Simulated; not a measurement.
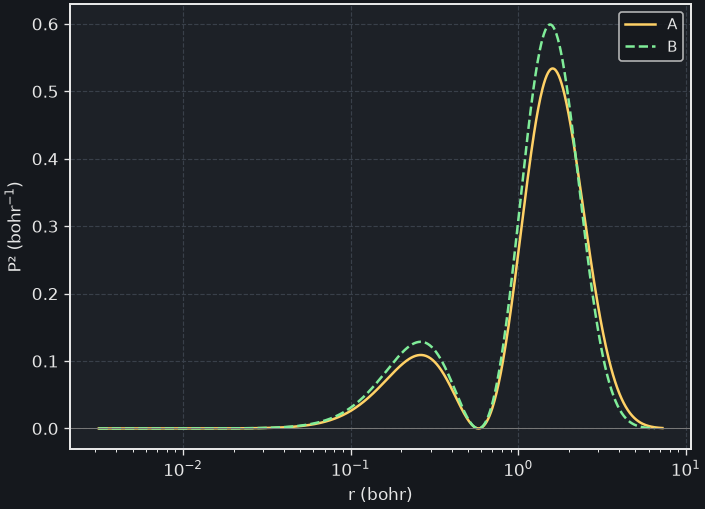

Two charge states of sulfur were computed: S in [Ne] 3s2 3p4; S⁺ in [Ne] 3s2 3p3. Computed with the in-house radial solver: scalar-relativistic Kohn-Sham, PBE, spin-unpolarised, spherical densities, point nucleus.

The plot shows P² of the 3p orbital in both runs (large components where relativistic).

**Assign A and B.**

A is S in [Ne] 3s2 3p4 (⟨r⟩ = 2.07 bohr, eigenvalue −7.01 eV); B is S⁺ in [Ne] 3s2 3p3 (⟨r⟩ = 1.90 bohr, eigenvalue −16.8 eV). Fewer electrons screen less, so the orbital shrinks.

Time and hardware: of two timed runs behind this, the shorter needed 0.06 s of wall time and the longer 0.07 s, on one thread (processor not recorded).
